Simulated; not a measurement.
# Si: electron bands by LDA and r²SCAN

Si (space group I4/mmm, No. 139), a = 6.605 Å and c = 3.815 Å. The same cell and path were run with LDA and r²SCAN. Each set has its zero at its own valence-band top.

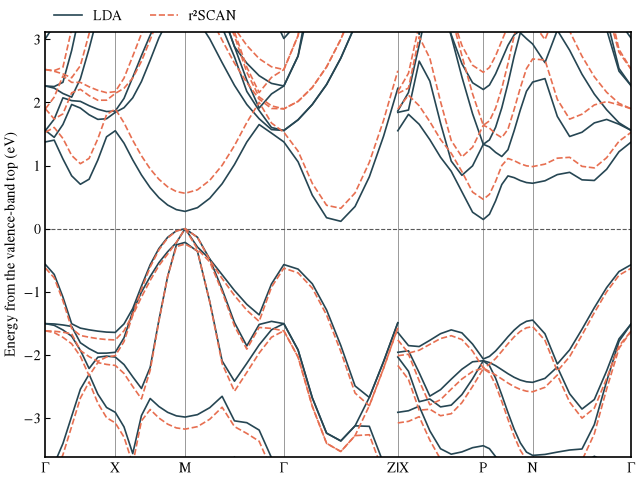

```
functional  gap on the path (eV)  smallest vertical gap (eV)  valence top                               conduction bottom
       LDA                  0.12                        0.27            M  between Z and Γ (about 50 % of the way from Z)
    r²SCAN                  0.32                        0.56            M  between Z and Γ (about 50 % of the way from Z)
```

r²SCAN gives the widest gap on this path, 0.32 eV, and LDA the narrowest, 0.12 eV: 0.20 eV apart. Both band edges stay at the same points. This is not the usual form of Si, which has the space group Fd3̄m.

Unless a measurement is named, the values are calculated.

Wall times of the underlying runs (Si, 4 atoms, k-mesh 10×10×10), all on 2 threads of Arm Neoverse V1, shared host:

| run | level | cutoff | dense mesh | wall time |
| --- | --- | --- | --- | --- |
| cell relaxation | LDA | 420 eV | – | 13 s |
| SCF, dense-mesh levels and bands, from a saved state | LDA | 420 eV | 16×16×16 | 12 s |
| SCF | r2SCAN | 500 eV | – | 10 s |
| SCF, dense-mesh levels and bands, from a saved state | r2SCAN | 500 eV | 16×16×16 | 27 s |
